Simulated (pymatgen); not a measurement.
# Diffraction lines of CeNiC₂

CeNiC₂ is orthorhombic, space group Amm2 (No. 38). This is a computed pattern, not a measured one: kinematic neutron intensities for neutrons of 1.1545 Å from 0° to 45°, with the atoms at rest, nuclear scattering alone. Lines under 0.5 % of the strongest are left out.

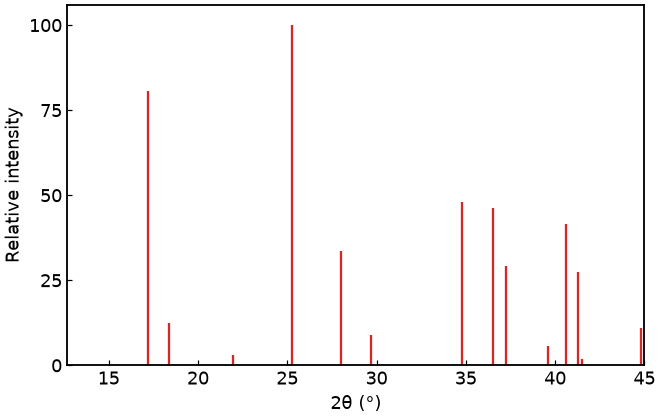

## Read from the plot

1. How many lines reach a fifth of the strongest?
2. Which spacing of lattice planes gives the strongest line?
3. Where would the line at 28.03° stand with neutrons of 1.54 Å?

## Answers

1. Eight: at 17.2°, 25.3°, 28.0°, 34.8°, 36.5°, 37.2°, 40.6° and 41.3°.
2. d = λ / (2 sin θ) = 1.1545 / (2 × sin 12.630°) = 2.640 Å; the planes are (111).
3. The spacing stays at 2.384 Å, so sin θ = 1.54 / (2 × 2.384) = 0.3230 and 2θ = 37.7°.

Run time: 1.5 s on 1 thread of Arm Neoverse V1, shared host (pymatgen, neutron powder pattern, CeNiC2).
